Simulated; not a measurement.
# Rb₂MgF₄: the ²⁵Mg central transition at 7.05 and 14.1 T

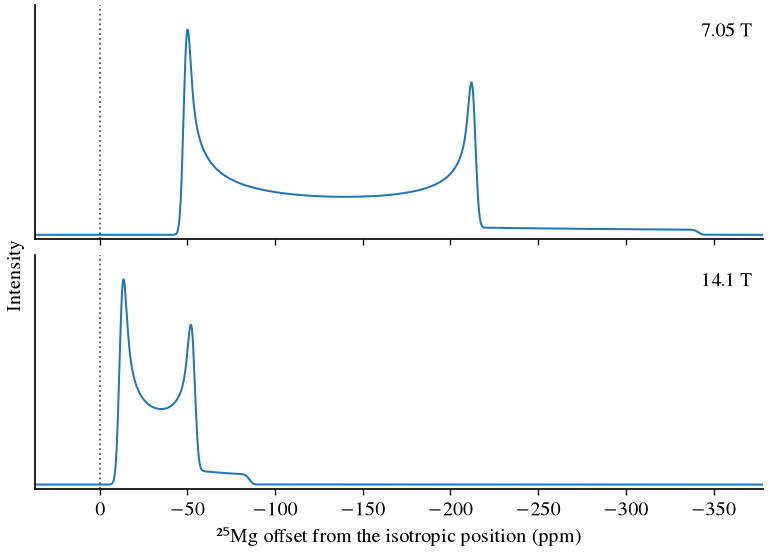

Rb₂MgF₄ (space group I4/mmm, No. 139). The field gradients at the nuclei come from a PBEsol calculation by the program. ²⁵Mg has spin 5/2. Drawn is its central transition under fast spinning, to second order in the quadrupolar coupling, with 4.1 ppm of broadening; dotted lines mark the isotropic shift.

```
site               neighbours  atoms in the computed cell  C_Q (MHz)     η
  Mg  six F at 2.01 to 2.02 Å                           1       2.77  0.00
```

The steps and horns of the line aren't separate sites; they belong to crystallites turned differently against the field. The second-order effect pulls the line to the right of its isotropic position, the centre of gravity of Mg by 136.5 ppm at 7.05 T and by 34.1 ppm at 14.1 T. In ppm it falls with the square of the field, so the line also narrows by the same factor, 4.0. The structure is taken as given: this run doesn't tell whether it is the form that the compound takes at room conditions.

Run time: 3.8 s on 4 threads of Arm Neoverse V1, shared host (SCF and fields at the nuclei, PBEsol, Rb2MgF4, 7 atoms, k-mesh 6×6×6, cutoff 420 eV).
